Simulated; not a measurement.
## C$_{5}$H$_{5}$AlCl$_{3}$N: single-point calculation

- system: C$_{5}$H$_{5}$AlCl$_{3}$N (Al(py)Cl3)
- method: RKS wB97X-V/def2-TZVP

The geometry comes from this level: PBE-D4/def2-SVP.

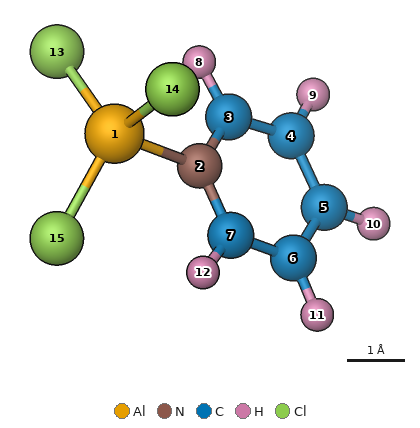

Figure 1. The structure as given in the input (ball-and-stick view, seen at a tilt; atoms are numbered from 1 in the order of the input). Sticks mark near contacts. Bond lengths as drawn: Al–Cl 2.13 to 2.14 Å, Al–N 2.01 Å, C–C 1.40 Å, C–H 1.10 Å and C–N 1.35 Å.

### The input
```yaml
crystal:
  periodic: [false, false, false]
  atoms:
    - {symbol: Al, position_ang: [0.012428, -0.010796, -2.548669]}
    - {symbol: N, position_ang: [0.033918, -0.050365, -0.536709]}
    - {symbol: C, position_ang: [1.050510, 0.524262, 0.146813]}
    - {symbol: C, position_ang: [1.047690, 0.595799, 1.541856]}
    - {symbol: C, position_ang: [-0.036638, 0.053070, 2.246508]}
    - {symbol: C, position_ang: [-1.080720, -0.550765, 1.530581]}
    - {symbol: C, position_ang: [-1.010236, -0.587259, 0.136141]}
    - {symbol: H, position_ang: [1.875341, 0.913518, -0.470533]}
    - {symbol: H, position_ang: [1.890973, 1.070219, 2.062473]}
    - {symbol: H, position_ang: [-0.065777, 0.096217, 3.345786]}
    - {symbol: H, position_ang: [-1.945063, -0.996316, 2.042245]}
    - {symbol: H, position_ang: [-1.783077, -1.062354, -0.487990]}
    - {symbol: Cl, position_ang: [2.099671, 0.023714, -3.018517]}
    - {symbol: Cl, position_ang: [-1.042582, 1.791519, -2.976433]}
    - {symbol: Cl, position_ang: [-1.046419, -1.810463, -3.013534]}
basis:
  gaussian: {orbitals: def2-TZVP, initial_orbitals: start.molden}
hamiltonian: {xc: {name: wB97X-V}}
scf: {omitted_lower_state_checks: [starts]}
output: {orbitals: {seedname: orbitals}}
```

Command:
```bash
dft run in.yaml --threads 2 --pin off --events-out ev --progress --plain --max-ram 32768MiB --backend cuda --devices 0, --max-vram 18GiB
```

### Output
```
Functional definition: wB97X-V
  name "wB97X-V"
  cite "Mardirossian & Head-Gordon, Phys. Chem. Chem. Phys. 16, 9904 (2014) doi:10.1039/C3CP54374A"
  cite "Becke, J. Chem. Phys. 107, 8554 (1997) doi:10.1063/1.475007"
  cite "Vydrov & Van Voorhis, J. Chem. Phys. 133, 244103 (2010) doi:10.1063/1.3521275"
  parameter omega = 0.3/bohr
  parameter cx = 0.167
  parameter cx1 = 0.603
  parameter cx2 = 1.194
  parameter css0 = 0.556
  parameter css1 = -0.257
  parameter cos0 = 1.219
  parameter cos1 = -1.850
  parameter b = 6.0
  parameter c = 0.01
  exchange = spin_sum(e_x_unif_sr(omega)*poly(b97_u_x, 1 - cx, cx1, cx2)) + cx*exact_x_sr(omega) + exact_x_lr(omega)
  correlation = spin_sum(e_c_pw_same_spin*poly(b97_u_same, css0, css1))
      + integral(e_c_pw_opposite_spin*poly(b97_u_opposite, cos0, cos1)) + vv10(b, c)
these checks for a lower state are left out or cut short: starts
2323 factors; their error is unknown
513 factors; integrals over basis functions are off by at most 1.5e-5 eV
mean field evaluation 1: about -50923.6004 eV, gradient 1.0e1 eV
mean field evaluation 2: about -50923.6892 eV, gradient 1.4e-1 eV
mean field evaluation 4: about -50923.7555 eV, gradient 6.2e-4 eV
mean field -50923.75548225 eV, -1871.4134966115 hartree, gradient 2.6e-5 eV, S^2 0.000000; 0 other end points of the search recorded, 0 dependent functions left out
reference -50923.75547975 eV, -1871.4134965198 hartree; 53, 53 occupied and 311, 311 virtual orbitals, 2323 factors
Total energy: -50923.75547975 eV, -1871.4134965198 hartree
Checks for a lower state left out: starts
```

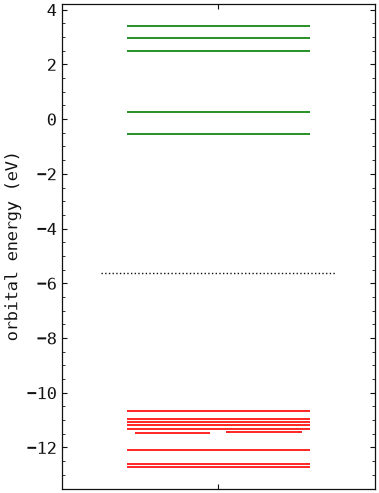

Figure 2. Orbital energies near the frontier; the dotted line parts filled from empty levels, and levels within 0.02 eV of each other stand side by side. Highest filled −10.67 eV, lowest empty −0.55 eV, 10.12 eV apart.

### Results in brief

| quantity | value |
| --- | --- |
| outcome | converged |
| total energy | −50923.7555 eV |
| SCF solution under orbital rotations | stable |
| HOMO | −10.67 eV |
| LUMO | −0.55 eV |
| hardware | 2 CPU threads and a GPU, shared host |
| wall time | 7 s (CPU time 7.8 s) |
| peak memory | 1 GiB |

Hardware used: one NVIDIA H100 GPU, with 2 threads of AMD EPYC 7R13. The machine and GPU were shared with other jobs. The program was a development build.
